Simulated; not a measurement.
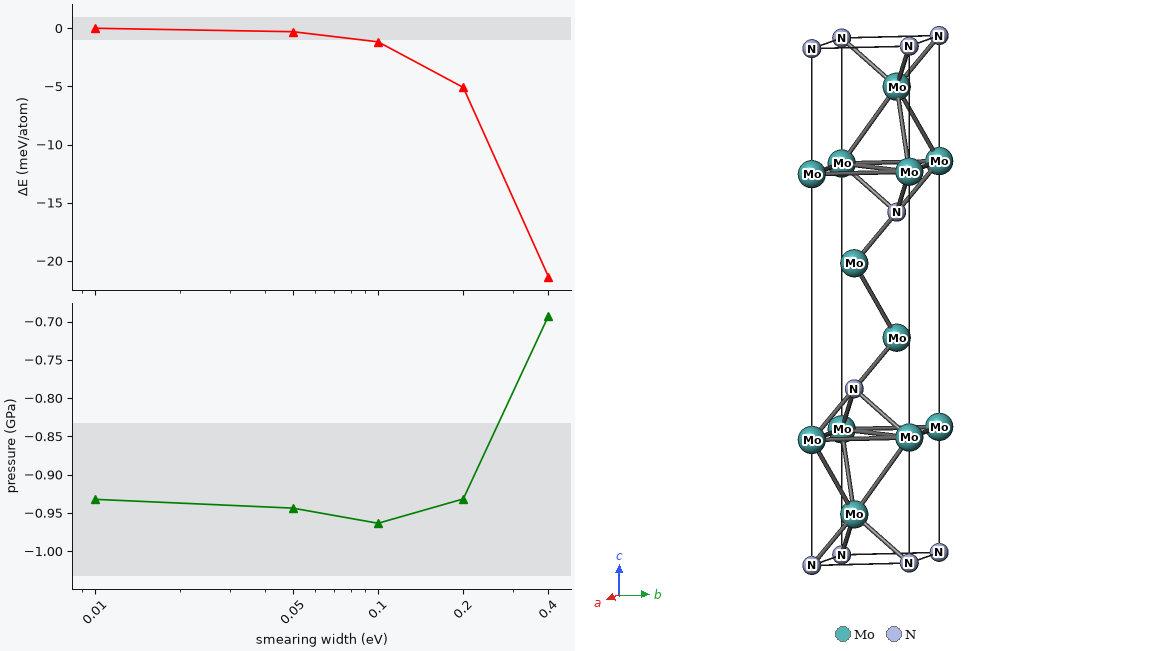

Beside the plot: the structure in its conventional cell.

Convergence test: the smearing width is varied and all else is held.
Mo2N (R-3m, 3 atoms in the cell); DFT r2SCAN, scalar-relativistic, plane waves, PAW; cutoff 500 eV, 9×9×9 k-mesh, Gaussian smearing.
ΔE is the free energy less its value at the smallest setting, 0.01 eV.
Dashed lines or grey bands mark the tolerance: 1 meV/atom and 0.1 GPa.

From which setting is the free energy converged to 1 meV/atom?

The free energy is within 1 meV/atom of the smallest setting's value from 0.05 eV down. It is off by −21 meV/atom at 0.4 eV, −5.1 meV/atom at 0.2 eV and −1.2 meV/atom at 0.1 eV. The free energy falls with the width because it holds the −TS term of the fractional occupations.

And the pressure, to 0.1 GPa?

The pressure is within 0.1 GPa of the smallest setting's value from 0.2 eV down. It is −0.69 GPa at 0.4 eV and −0.93 GPa at 0.01 eV.

Time and hardware: 5 timed runs behind this (r2SCAN single point; inputs of 3 atoms) took 3.6 to 3.9 s of wall time each (median 3.6 s), on one thread of Intel Xeon 6975P-C (Granite Rapids). The hosts were shared, and the program was a development build.
